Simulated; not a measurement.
## Ta$_{12}$SiH$_{4}$N$_{12}$: geometry relaxation (part 1 of 3)

Ta$_{12}$SiH$_{4}$N$_{12}$ (slab, 29 atoms in the cell), computed with DFT PBE+D3(BJ), scalar-relativistic, plane waves, PAW, no spin polarisation.

The structure derives from an entry of the Crystallography Open Database. The input holds or restrains some coordinates. Forces given for the steps count only the free coordinates. It belongs to a series of runs on one base structure; here: 1 SiH4 a cell, tilted, over a hollow Ta-N site.

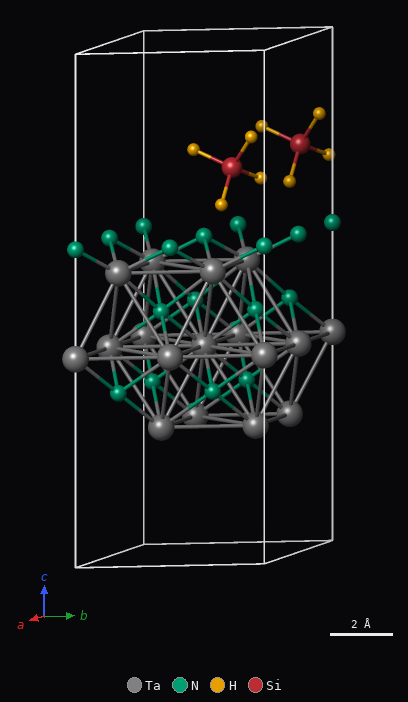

The input geometry (ball-and-stick view of the cell of the calculation, with the vacuum cut short, seen slightly off an axis). An atom can appear more than once, as a periodic image.

Input:
```yaml
crystal:
  lattice:
    - [6.2014901195, 0.0, 0.0]
    - [-3.1007450597, 5.3706479848, 0.0]
    - [0.0, 0.0, 26.530869349]
  atoms:
    - { symbol: Ta, position: [0.1666666667, 0.3333333333, 0.3015355394] }
    - { symbol: Ta, position: [0.1666666667, 0.8333333333, 0.3015355394] }
    - { symbol: Ta, position: [0.6666666667, 0.3333333333, 0.3015355394] }
    - { symbol: Ta, position: [0.6666666667, 0.8333333333, 0.3015355394] }
    - { symbol: "N", position: [0.3333333333, 0.1666666667, 0.3492487844] }
    - { symbol: "N", position: [0.3333333333, 0.6666666667, 0.3492487844] }
    - { symbol: "N", position: [0.8333333333, 0.1666666667, 0.3492487844] }
    - { symbol: "N", position: [0.8333333333, 0.6666666667, 0.3492487844] }
    - { symbol: Ta, position: [0.5, 0.5, 0.3969620294] }
    - { symbol: Ta, position: [0.5, 0.0, 0.3969620294] }
    - { symbol: Ta, position: [0.0, 0.5, 0.3969620294] }
    - { symbol: Ta, position: [0.0, 0.0, 0.3969620294] }
    - { symbol: "N", position: [0.6666666667, 0.3333333333, 0.4446536147] }
    - { symbol: "N", position: [0.6666666667, 0.8333333333, 0.4446536147] }
    - { symbol: "N", position: [0.1666666667, 0.3333333333, 0.4446536147] }
    - { symbol: "N", position: [0.1666666667, 0.8333333333, 0.4446536147] }
    - { symbol: Ta, position: [0.8333333333, 0.6666666667, 0.497304017] }
    - { symbol: Ta, position: [0.8333333333, 0.1666666667, 0.497304017] }
    - { symbol: Ta, position: [0.3333333333, 0.6666666667, 0.497304017] }
    - { symbol: Ta, position: [0.3333333333, 0.1666666667, 0.497304017] }
    - { symbol: "N", position: [0.0, 0.5, 0.5319146536] }
    - { symbol: "N", position: [0.0, 0.0, 0.5319146536] }
    - { symbol: "N", position: [0.5, 0.5, 0.5319146536] }
    - { symbol: "N", position: [0.5, 0.0, 0.5319146536] }
    - { symbol: H, position: [-0.1573950779, 0.9247495811, 0.611305192] }
    - { symbol: Si, position: [0.0061095648, 0.8310262796, 0.629585784] }
    - { symbol: H, position: [-0.1464412999, 0.5730033157, 0.6483902941] }
    - { symbol: H, position: [0.1666666667, 0.8333333333, 0.5880756479] }
    - { symbol: H, position: [0.1658195967, 0.9905672584, 0.6710544591] }
basis:
  ecutwfc: 420
kpoints:
  mp_grid: { grid: [4, 4, 1] }
hamiltonian:
  xc: pbe
  dispersion: d3bj
scf:
  occupations: { method: gaussian, width: 0.1 }
output:
  forces: true
  eigenvalues: true
  write_density: true
  write_potential: true
  elf: true
  volumetric_format: npy
relax:
  adjacent_minimum: "off"
  f_tol: 0.04
  max_steps: 100
  constraints: [{ sites: [0, 1, 2, 3, 4, 5, 6, 7, 8, 9, 10, 11] }]
efield:
  axis: 3
  dipole_correction: true
  ramp_width: 0.04
```

Hardware: 4 threads of AMD EPYC (Zen 5), 16 GiB of memory available, shared host.

Launch command:
```bash
dft run input.yaml --threads 4 --pin off --max-ram 12288MiB --backend cpu --events-out ev --progress --plain --runs-dir out
```

What the program printed:
```
Engine: dft, x86_64-unknown-linux-gnu
Pseudopotentials: kind: paw
Pseudopotential: Ta, paw, valence charge 13, recommended cutoff 420 eV (normal), Ta.paw
Pseudopotential: N, paw, valence charge 5, recommended cutoff 420 eV (normal), N.paw
Pseudopotential: H, paw, valence charge 1, recommended cutoff 420 eV (normal), H.paw
Pseudopotential: Si, paw, valence charge 4, recommended cutoff 420 eV (normal), Si.paw
Functional definition: PBE
  parameter kappa = 0.804
  parameter beta = 0.06672455060314922
  exchange = pbe_x(kappa = kappa, mu = beta*pi^2/3)
  correlation = pbe_c(beta = beta)
Crystal: 29 atoms, lattice volume = 883.638 Å³
Basis set: ecut = 420 eV, 17279 PW (Γ), exchange–correlation on 90×90×360 points (8 copies of the dense FFT grid, shifted against one another)
Bands: 141, of which v1, the nominal top of the filled ones, is band 112 counted from 1 (111 counted from 0)
Symmetry: 1 space group operations
Space group: P1 (ITA 1), of the structure as read, at distance tolerance 9.6e-5 Å
k-points: 10 of 16 (time reversal used)
Non-local potential: Ta, projectors of the file, l = 0: 3, l = 1: 2, l = 2: 2, l = 3: 1
Non-local potential: N, projectors of the file, l = 0: 2, l = 1: 2, l = 2: 1
Non-local potential: H, projectors of the file, l = 0: 2, l = 1: 1
Non-local potential: Si, projectors of the file, l = 0: 2, l = 1: 2, l = 2: 2
PAW form: soft (Blöchl's): semilocal exchange-correlation on the pseudo side does not see the compensation charge
PAW one-centre angular grid: Ta, 590 points (default); XC on 64 Gauss nodes
PAW one-centre angular grid: N, 110 points (default); XC on 64 Gauss nodes
PAW one-centre angular grid: H, 110 points (default); XC on 64 Gauss nodes
PAW one-centre angular grid: Si, 110 points (default); XC on 64 Gauss nodes
Initial density: superposition of atomic densities (neutral atoms: chi_scale 0, normalization atom), corrected by the library's trained network
Initial wavefunctions: pseudopotential atomic-orbital guess
Functional: x = pbe(κ = 0.804, μ = 0.2195149727645171), c = pbe(β = 0.06672455060314922)
SCF iter   1: F=—  HF=-124514.544141 eV  |F-HF|=—  |Δ(HF+E_count)|=         —  Δρ=6.13e-3  dr2=5.05e0  ethr=1.77e-3  p=0.189 e·Å  D=3.87e-2 V/Å  ΔV_dip=-1.03 eV  dr2_dipole=2.35e0  V_vac-E_F(+/−)=4.47/5.50 eV  ⟨swp⟩=9.4  Hψ=7397  notcnv=0
efield: sawtooth ramp at fractional position 0.9663 (placed from the atoms, in the widest stretch of the axis that holds none; the zero of the levels goes with the place), width 0.0400; the density the first Hamiltonian is built on has a dipole p = 0.189 e·Å; the dipole correction subtracts the counter field D = 3.87e-2 V/Å, which shifts the + side's vacuum level by -1.03 eV against the − side's; the planar-averaged density in the ramp window peaks in size at 1.5e-5 e/Å³
preconditioner: auto → LDOS  [metal: Δε(μ)=0.031 eV  Ē_g=8.792 eV  σ=0.100 eV  W_gap=0.18  n_scr=150 (ndim 8)  ℏωp=14.1 eV  f_vac=0.584  D(μ)=20.09/eV (n_scr^D=100)  β→1.0]
SCF iter   2: F=—  HF=-124514.346926 eV  |F-HF|=—  |Δ(HF+E_count)|=   1.97e-1  Δρ=3.12e-3  dr2=2.90e-1  ethr=1.77e-3  p=-0.128 e·Å  D=-2.63e-2 V/Å  ΔV_dip=0.70 eV  dr2_dipole=3.11e-2  V_vac-E_F(+/−)=5.64/4.94 eV  ⟨swp⟩=2.0  Hψ=1831  notcnv=0  defer=181
SCF iter   3: F=—  HF=-124514.328212 eV  |F-HF|=—  |Δ(HF+E_count)|=   1.87e-2  Δρ=1.26e-3  dr2=1.87e-1  ethr=1.29e-4  p=-0.088 e·Å  D=-1.81e-2 V/Å  ΔV_dip=0.48 eV  dr2_dipole=8.09e-2  V_vac-E_F(+/−)=5.50/5.02 eV  ⟨swp⟩=2.1  Hψ=1884  notcnv=0  defer=159
SCF iter   4: F=—  HF=-124514.322522 eV  |F-HF|=—  |Δ(HF+E_count)|=   5.69e-3  Δρ=4.30e-4  dr2=6.98e-3  ethr=8.34e-5  p=-0.133 e·Å  D=-2.73e-2 V/Å  ΔV_dip=0.72 eV  dr2_dipole=1.28e-3  V_vac-E_F(+/−)=5.69/4.97 eV  ⟨swp⟩=1.9  Hψ=1295  notcnv=0  defer=159
SCF iter   5: F=—  HF=-124514.323406 eV  |F-HF|=—  |Δ(HF+E_count)|=   8.84e-4  Δρ=1.80e-4  dr2=7.16e-4  ethr=3.11e-6  p=-0.130 e·Å  D=-2.66e-2 V/Å  ΔV_dip=0.71 eV  dr2_dipole=2.38e-6  V_vac-E_F(+/−)=5.70/5.00 eV  ⟨swp⟩=2.2  Hψ=2098  notcnv=0  defer=164
SCF iter   6: F=—  HF=-124514.323420 eV  |F-HF|=—  |Δ(HF+E_count)|=   1.38e-5  Δρ=6.35e-5  dr2=1.80e-4  ethr=3.19e-7  p=-0.125 e·Å  D=-2.56e-2 V/Å  ΔV_dip=0.68 eV  dr2_dipole=1.06e-5  V_vac-E_F(+/−)=5.69/5.01 eV  ⟨swp⟩=2.0  Hψ=1828  notcnv=0  defer=176
SCF iter   7: F=—  HF=-124514.323413 eV  |F-HF|=—  |Δ(HF+E_count)|=   7.09e-6  Δρ=3.60e-5  dr2=5.68e-5  ethr=8.02e-8  p=-0.124 e·Å  D=-2.54e-2 V/Å  ΔV_dip=0.67 eV  dr2_dipole=5.83e-6  V_vac-E_F(+/−)=5.69/5.01 eV  ⟨swp⟩=2.3  Hψ=1891  notcnv=0  defer=176
SCF iter   8: F=-124514.323409 eV  HF=-124514.323412 eV  |F-HF|=3.22e-6  |Δ(HF+E_count)|=   3.62e-7  Δρ=1.14e-5  dr2=4.40e-6  ethr=1.79e-8  p=-0.124 e·Å  D=-2.53e-2 V/Å  ΔV_dip=0.67 eV  dr2_dipole=1.21e-7  V_vac-E_F(+/−)=5.69/5.01 eV  ⟨swp⟩=25.0  Hψ=15920  notcnv=0
SCF 1 converged in 8 iterations: F = -124514.323409 eV  dr2 = 4.40e-6
  Residual-converged pass: ⟨swp⟩=1.1  Hψ=1451  notcnv=0  max |occ|·‖R‖ = 7.1e-9 eV (tolerance 1.0e-8 eV)  dr2=4.40e-6  dr2_onsite=3.25e-8  max |Δocc| = 9.6e-11
  greatest PAW one-centre occupation: 0.999 electrons in one spin orbital (limit 2), on the Ta atom at site 18 (counted from 0), in its partial waves of l = 0
relax step   1: F+E_penalty+E_count = -124514.32340905 eV  Δ(F+E_penalty+E_count) = +0.000e0 eV  max|allowed force component| = 6.594e-1 eV/Å  Δτ_max = 0.0000 Å  (8 SCF iters, dr2 threshold 4.00e-5 eV, accepted)
Initial density: handed on by an earlier stage of this run
Initial wavefunctions: those handed on with the density
iter 1 solved again at ethr=2.17e-4 eV; its pass at ethr=3.10e-3 eV (dr2=4.87e-1 eV) is discarded
SCF iter   1: F=—  HF=-124514.630112 eV  |F-HF|=—  |Δ(HF+E_count)|=         —  Δρ=7.41e-3  dr2=5.09e-1  ethr=2.17e-4  p=-0.124 e·Å  D=-2.53e-2 V/Å  ΔV_dip=0.67 eV  dr2_dipole=6.17e-2  V_vac-E_F(+/−)=5.72/5.04 eV  ⟨swp⟩=2.0  Hψ=4754  notcnv=0  defer=90
efield: sawtooth ramp at fractional position 0.9663 (handed on by an earlier solve), width 0.0400; the density the first Hamiltonian is built on has a dipole p = -0.124 e·Å; the dipole correction subtracts the counter field D = -2.53e-2 V/Å, which shifts the + side's vacuum level by +0.67 eV against the − side's; the planar-averaged density in the ramp window peaks in size at 3.2e-6 e/Å³
preconditioner: auto → LDOS  [metal: Δε(μ)=0.040 eV  Ē_g=8.739 eV  σ=0.100 eV  W_gap=0.22  n_scr=150 (ndim 8)  ℏωp=14.1 eV  f_vac=0.582  D(μ)=27.56/eV (n_scr^D=206)  β→1.0]
SCF iter   2: F=—  HF=-124514.579547 eV  |F-HF|=—  |Δ(HF+E_count)|=   5.06e-2  Δρ=2.02e-3  dr2=8.66e-2  ethr=2.17e-4  p=-0.155 e·Å  D=-3.18e-2 V/Å  ΔV_dip=0.84 eV  dr2_dipole=5.89e-3  V_vac-E_F(+/−)=5.85/5.01 eV  ⟨swp⟩=3.0  Hψ=2171  notcnv=0  defer=90
SCF iter   3: F=—  HF=-124514.565970 eV  |F-HF|=—  |Δ(HF+E_count)|=   1.36e-2  Δρ=6.95e-4  dr2=2.30e-2  ethr=3.87e-5  p=-0.102 e·Å  D=-2.09e-2 V/Å  ΔV_dip=0.55 eV  dr2_dipole=7.62e-3  V_vac-E_F(+/−)=5.56/5.01 eV  ⟨swp⟩=3.0  Hψ=2221  notcnv=0  defer=90
SCF iter   4: F=—  HF=-124514.564190 eV  |F-HF|=—  |Δ(HF+E_count)|=   1.78e-3  Δρ=3.11e-4  dr2=7.72e-3  ethr=1.03e-5  p=-0.121 e·Å  D=-2.48e-2 V/Å  ΔV_dip=0.66 eV  dr2_dipole=2.04e-3  V_vac-E_F(+/−)=5.66/5.01 eV  ⟨swp⟩=2.2  Hψ=1949  notcnv=0  defer=113
SCF iter   5: F=—  HF=-124514.563927 eV  |F-HF|=—  |Δ(HF+E_count)|=   2.64e-4  Δρ=9.58e-5  dr2=6.70e-4  ethr=3.45e-6  p=-0.120 e·Å  D=-2.46e-2 V/Å  ΔV_dip=0.65 eV  dr2_dipole=2.07e-4  V_vac-E_F(+/−)=5.66/5.00 eV  ⟨swp⟩=1.9  Hψ=1469  notcnv=0  defer=113
SCF iter   6: F=—  HF=-124514.563912 eV  |F-HF|=—  |Δ(HF+E_count)|=   1.47e-5  Δρ=3.76e-5  dr2=3.77e-5  ethr=2.99e-7  p=-0.122 e·Å  D=-2.49e-2 V/Å  ΔV_dip=0.66 eV  dr2_dipole=8.96e-6  V_vac-E_F(+/−)=5.67/5.00 eV  ⟨swp⟩=2.1  Hψ=1739  notcnv=0  defer=113
SCF iter   7: F=-124514.563915 eV  HF=-124514.563917 eV  |F-HF|=2.01e-6  |Δ(HF+E_count)|=   5.13e-6  Δρ=1.37e-5  dr2=4.72e-6  ethr=1.21e-8  p=-0.122 e·Å  D=-2.49e-2 V/Å  ΔV_dip=0.66 eV  dr2_dipole=7.64e-7  V_vac-E_F(+/−)=5.67/5.01 eV  ⟨swp⟩=25.3  Hψ=16318  notcnv=0
SCF 2 converged in 7 iterations: F = -124514.563915 eV  dr2 = 4.72e-6
  greatest PAW one-centre occupation: 0.999 electrons in one spin orbital (limit 2), on the Ta atom at site 17 (counted from 0), in its partial waves of l = 0
relax step   2: F+E_penalty+E_count = -124514.56391526 eV  Δ(F+E_penalty+E_count) = -2.405e-1 eV  max|allowed force component| = 2.769e-1 eV/Å  Δτ_max = 0.1946 Å  (7 SCF iters, dr2 threshold 2.72e-5 eV, accepted)
[... from here on the SCF iterations and repeated set-up lines of each step are left out, up to the last step ...]
SCF 3 converged in 7 iterations: F = -124514.689987 eV  dr2 = 7.42e-7
relax step   3: F+E_penalty+E_count = -124514.68998705 eV  Δ(F+E_penalty+E_count) = -1.261e-1 eV  max|allowed force component| = 2.813e-1 eV/Å  Δτ_max = 0.1936 Å  (7 SCF iters, dr2 threshold 4.79e-6 eV, accepted)
SCF 4 converged in 7 iterations: F = -124514.784815 eV  dr2 = 1.64e-6
relax step   4: F+E_penalty+E_count = -124514.78481526 eV  Δ(F+E_penalty+E_count) = -9.483e-2 eV  max|allowed force component| = 4.059e-1 eV/Å  Δτ_max = 0.2000 Å  (7 SCF iters, dr2 threshold 1.40e-5 eV, accepted)
SCF 5 converged in 6 iterations: F = -124514.868194 eV  dr2 = 1.71e-5
relax step   5: F+E_penalty+E_count = -124514.86819370 eV  Δ(F+E_penalty+E_count) = -8.338e-2 eV  max|allowed force component| = 6.070e-1 eV/Å  Δτ_max = 0.2000 Å  (6 SCF iters, dr2 threshold 1.00e-4 eV, accepted)
SCF 6 converged in 6 iterations: F = -124514.926496 eV  dr2 = 7.08e-6
relax step   6: F+E_penalty+E_count = -124514.92649629 eV  Δ(F+E_penalty+E_count) = -5.830e-2 eV  max|allowed force component| = 5.873e-1 eV/Å  Δτ_max = 0.1947 Å  (6 SCF iters, dr2 threshold 1.00e-4 eV, accepted)
SCF 7 converged in 5 iterations: F = -124514.990565 eV  dr2 = 2.73e-5
relax step   7: F+E_penalty+E_count = -124514.99056541 eV  Δ(F+E_penalty+E_count) = -6.407e-2 eV  max|allowed force component| = 4.793e-1 eV/Å  Δτ_max = 0.1153 Å  (5 SCF iters, dr2 threshold 1.00e-4 eV, accepted)
SCF 8 converged in 6 iterations: F = -124515.035604 eV  dr2 = 1.14e-5
relax step   8: F+E_penalty+E_count = -124515.03560407 eV  Δ(F+E_penalty+E_count) = -4.504e-2 eV  max|allowed force component| = 2.816e-1 eV/Å  Δτ_max = 0.1197 Å  (6 SCF iters, dr2 threshold 1.00e-4 eV, accepted)
SCF 9 converged in 6 iterations: F = -124515.061825 eV  dr2 = 9.45e-6
relax step   9: F+E_penalty+E_count = -124515.06182548 eV  Δ(F+E_penalty+E_count) = -2.622e-2 eV  max|allowed force component| = 1.493e-1 eV/Å  Δτ_max = 0.1518 Å  (6 SCF iters, dr2 threshold 2.74e-5 eV, accepted)
SCF 10 converged in 5 iterations: F = -124515.068985 eV  dr2 = 4.48e-6
relax step  10: F+E_penalty+E_count = -124515.06898492 eV  Δ(F+E_penalty+E_count) = -7.159e-3 eV  max|allowed force component| = 9.827e-2 eV/Å  Δτ_max = 0.0454 Å  (5 SCF iters, dr2 threshold 6.27e-6 eV, accepted)
SCF 11 converged in 6 iterations: F = -124515.073065 eV  dr2 = 1.05e-6
relax step  11: F+E_penalty+E_count = -124515.07306523 eV  Δ(F+E_penalty+E_count) = -4.080e-3 eV  max|allowed force component| = 7.220e-2 eV/Å  Δτ_max = 0.0629 Å  (6 SCF iters, dr2 threshold 2.71e-6 eV, accepted)
SCF 12 converged in 6 iterations: F = -124515.077713 eV  dr2 = 6.05e-7
relax step  12: F+E_penalty+E_count = -124515.07771276 eV  Δ(F+E_penalty+E_count) = -4.648e-3 eV  max|allowed force component| = 5.506e-2 eV/Å  Δτ_max = 0.1109 Å  (6 SCF iters, dr2 threshold 2.26e-6 eV, accepted)
SCF 13 converged in 6 iterations: F = -124515.083123 eV  dr2 = 1.07e-6
relax step  13: F+E_penalty+E_count = -124515.08312301 eV  Δ(F+E_penalty+E_count) = -5.410e-3 eV  max|allowed force component| = 1.771e-1 eV/Å  Δτ_max = 0.1978 Å  (6 SCF iters, dr2 threshold 1.64e-6 eV, accepted)
SCF 14 converged in 4 iterations: F = -124515.087525 eV  dr2 = 3.35e-6
relax step  14: F+E_penalty+E_count = -124515.08752546 eV  Δ(F+E_penalty+E_count) = -4.402e-3 eV  max|allowed force component| = 1.579e-1 eV/Å  Δτ_max = 0.0870 Å  (4 SCF iters, dr2 threshold 1.82e-5 eV, accepted)
SCF 15 converged in 5 iterations: F = -124515.094751 eV  dr2 = 1.58e-6
relax step  15: F+E_penalty+E_count = -124515.09475088 eV  Δ(F+E_penalty+E_count) = -7.225e-3 eV  max|allowed force component| = 1.356e-1 eV/Å  Δτ_max = 0.1950 Å  (5 SCF iters, dr2 threshold 1.98e-5 eV, accepted)
SCF 16 converged in 5 iterations: F = -124515.098100 eV  dr2 = 5.49e-6
relax step  16: F+E_penalty+E_count = -124515.09810044 eV  Δ(F+E_penalty+E_count) = -3.350e-3 eV  max|allowed force component| = 1.893e-1 eV/Å  Δτ_max = 0.1969 Å  (5 SCF iters, dr2 threshold 1.36e-5 eV, accepted)
SCF 17 converged in 5 iterations: F = -124515.101627 eV  dr2 = 8.87e-6
relax step  17: F+E_penalty+E_count = -124515.10162709 eV  Δ(F+E_penalty+E_count) = -3.527e-3 eV  max|allowed force component| = 1.856e-1 eV/Å  Δτ_max = 0.1053 Å  (5 SCF iters, dr2 threshold 2.64e-5 eV, accepted)
SCF 18 converged in 5 iterations: F = -124515.106639 eV  dr2 = 3.65e-6
relax step  18: F+E_penalty+E_count = -124515.10663893 eV  Δ(F+E_penalty+E_count) = -5.012e-3 eV  max|allowed force component| = 1.121e-1 eV/Å  Δτ_max = 0.1854 Å  (5 SCF iters, dr2 threshold 3.31e-5 eV, accepted)
SCF 19 converged in 6 iterations: F = -124515.096844 eV  dr2 = 2.51e-6
relax step  19: F+E_penalty+E_count = -124515.09684376 eV  Δ(F+E_penalty+E_count) = +9.795e-3 eV  max|allowed force component| = 2.226e-1 eV/Å  Δτ_max = 0.1019 Å  (6 SCF iters, dr2 threshold 4.58e-6 eV, rejected (line search))
SCF 20 converged in 7 iterations: F = -124515.109930 eV  dr2 = 5.33e-8
relax step  20: F+E_penalty+E_count = -124515.10992996 eV  Δ(F+E_penalty+E_count) = -3.291e-3 eV  max|allowed force component| = 5.289e-2 eV/Å  Δτ_max = 0.0492 Å  (7 SCF iters, accepted)
SCF 21 converged in 7 iterations: F = -124515.111549 eV  dr2 = 4.56e-8
relax step  21: F+E_penalty+E_count = -124515.11154875 eV  Δ(F+E_penalty+E_count) = -1.619e-3 eV  max|allowed force component| = 7.034e-2 eV/Å  Δτ_max = 0.0975 Å  (7 SCF iters, accepted)
SCF 22 converged in 7 iterations: F = -124515.112670 eV  dr2 = 2.62e-8
relax step  22: F+E_penalty+E_count = -124515.11267001 eV  Δ(F+E_penalty+E_count) = -1.121e-3 eV  max|allowed force component| = 6.559e-2 eV/Å  Δτ_max = 0.0904 Å  (7 SCF iters, accepted)
SCF 23 converged in 5 iterations: F = -124515.113463 eV  dr2 = 1.15e-6
relax step  23: F+E_penalty+E_count = -124515.11346274 eV  Δ(F+E_penalty+E_count) = -7.927e-4 eV  max|allowed force component| = 5.591e-2 eV/Å  Δτ_max = 0.0776 Å  (5 SCF iters, dr2 threshold 3.74e-6 eV, accepted)
SCF 24 converged in 5 iterations: F = -124515.113914 eV  dr2 = 1.19e-6
relax step  24: F+E_penalty+E_count = -124515.11391396 eV  Δ(F+E_penalty+E_count) = -4.512e-4 eV  max|allowed force component| = 8.030e-2 eV/Å  Δτ_max = 0.0760 Å  (5 SCF iters, dr2 threshold 2.27e-6 eV, accepted)
SCF 25 converged in 4 iterations: F = -124515.114576 eV  dr2 = 2.27e-6
relax step  25: F+E_penalty+E_count = -124515.11457562 eV  Δ(F+E_penalty+E_count) = -6.617e-4 eV  max|allowed force component| = 4.170e-2 eV/Å  Δτ_max = 0.0195 Å  (4 SCF iters, dr2 threshold 4.69e-6 eV, accepted)
SCF 26 converged in 6 iterations: F = -124515.114937 eV  dr2 = 6.73e-8
relax step  26: F+E_penalty+E_count = -124515.11493670 eV  Δ(F+E_penalty+E_count) = -3.611e-4 eV  max|allowed force component| = 1.908e-2 eV/Å  Δτ_max = 0.0301 Å  (6 SCF iters, accepted)
SCF 27 converged in 6 iterations: F = -124515.115222 eV  dr2 = 4.82e-8
relax step  27: F+E_penalty+E_count = -124515.11522215 eV  Δ(F+E_penalty+E_count) = -2.854e-4 eV  max|allowed force component| = 2.020e-2 eV/Å  Δτ_max = 0.0500 Å  (6 SCF iters, accepted)
SCF iter   1: F=—  HF=-124515.122127 eV  |F-HF|=—  |Δ(HF+E_count)|=         —  Δρ=2.55e-3  dr2=3.48e-2  ethr=1.55e-4  p=-0.088 e·Å  D=-1.81e-2 V/Å  ΔV_dip=0.48 eV  dr2_dipole=6.22e-6  V_vac-E_F(+/−)=5.53/5.05 eV  ⟨swp⟩=3.2  Hψ=2456  notcnv=0  defer=20
efield: sawtooth ramp at fractional position 0.9663 (handed on by an earlier solve), width 0.0400; the density the first Hamiltonian is built on has a dipole p = -0.088 e·Å; the dipole correction subtracts the counter field D = -1.81e-2 V/Å, which shifts the + side's vacuum level by +0.48 eV against the − side's; the planar-averaged density in the ramp window peaks in size at 9.6e-7 e/Å³
preconditioner: auto → LDOS  [metal: Δε(μ)=0.012 eV  Ē_g=8.744 eV  σ=0.100 eV  W_gap=0.07  n_scr=150 (ndim 8)  ℏωp=14.1 eV  f_vac=0.573  D(μ)=14.47/eV (n_scr^D=80)  β→1.0]
SCF iter   2: F=—  HF=-124515.116829 eV  |F-HF|=—  |Δ(HF+E_count)|=   5.30e-3  Δρ=5.28e-4  dr2=4.16e-3  ethr=1.55e-5  p=-0.087 e·Å  D=-1.77e-2 V/Å  ΔV_dip=0.47 eV  dr2_dipole=6.49e-7  V_vac-E_F(+/−)=5.52/5.05 eV  ⟨swp⟩=3.1  Hψ=2382  notcnv=0  defer=21
SCF iter   3: F=—  HF=-124515.115370 eV  |F-HF|=—  |Δ(HF+E_count)|=   1.46e-3  Δρ=1.53e-4  dr2=2.85e-4  ethr=1.86e-6  p=-0.089 e·Å  D=-1.83e-2 V/Å  ΔV_dip=0.48 eV  dr2_dipole=8.27e-7  V_vac-E_F(+/−)=5.54/5.05 eV  ⟨swp⟩=3.6  Hψ=2132  notcnv=0  defer=21
SCF iter   4: F=—  HF=-124515.115264 eV  |F-HF|=—  |Δ(HF+E_count)|=   1.06e-4  Δρ=1.82e-5  dr2=2.51e-6  ethr=1.27e-7  p=-0.088 e·Å  D=-1.81e-2 V/Å  ΔV_dip=0.48 eV  dr2_dipole=1.50e-8  V_vac-E_F(+/−)=5.53/5.05 eV  ⟨swp⟩=3.0  Hψ=2188  notcnv=0  defer=21
SCF iter   5: F=—  HF=-124515.115441 eV  |F-HF|=—  |Δ(HF+E_count)|=   1.77e-4  Δρ=5.29e-6  dr2=3.83e-7  ethr=1.12e-9  p=-0.088 e·Å  D=-1.81e-2 V/Å  ΔV_dip=0.48 eV  dr2_dipole=1.20e-8  V_vac-E_F(+/−)=5.53/5.05 eV  ⟨swp⟩=3.1  Hψ=2572  notcnv=0  defer=21
SCF iter   6: F=-124515.115441 eV  HF=-124515.115441 eV  |F-HF|=3.67e-8  |Δ(HF+E_count)|=   4.43e-8  Δρ=1.21e-6  dr2=1.56e-8  ethr=4.46e-11  p=-0.088 e·Å  D=-1.81e-2 V/Å  ΔV_dip=0.48 eV  dr2_dipole=1.96e-10  V_vac-E_F(+/−)=5.53/5.05 eV  ⟨swp⟩=20.6  Hψ=13806  notcnv=0
SCF 28 converged in 6 iterations: F = -124515.115441 eV  dr2 = 1.56e-8
relax step  28: F+E_penalty+E_count = -124515.11544098 eV  Δ(F+E_penalty+E_count) = -2.188e-4 eV  max|allowed force component| = 1.415e-2 eV/Å  Δτ_max = 0.0668 Å  (6 SCF iters, accepted)
```

Run time: the PBE+D3(BJ) relaxation behind this (29 atoms in its input) took 5.1 min on 4 threads of AMD EPYC 9R45 (Zen 5). The machine was shared, and the program was a development build.
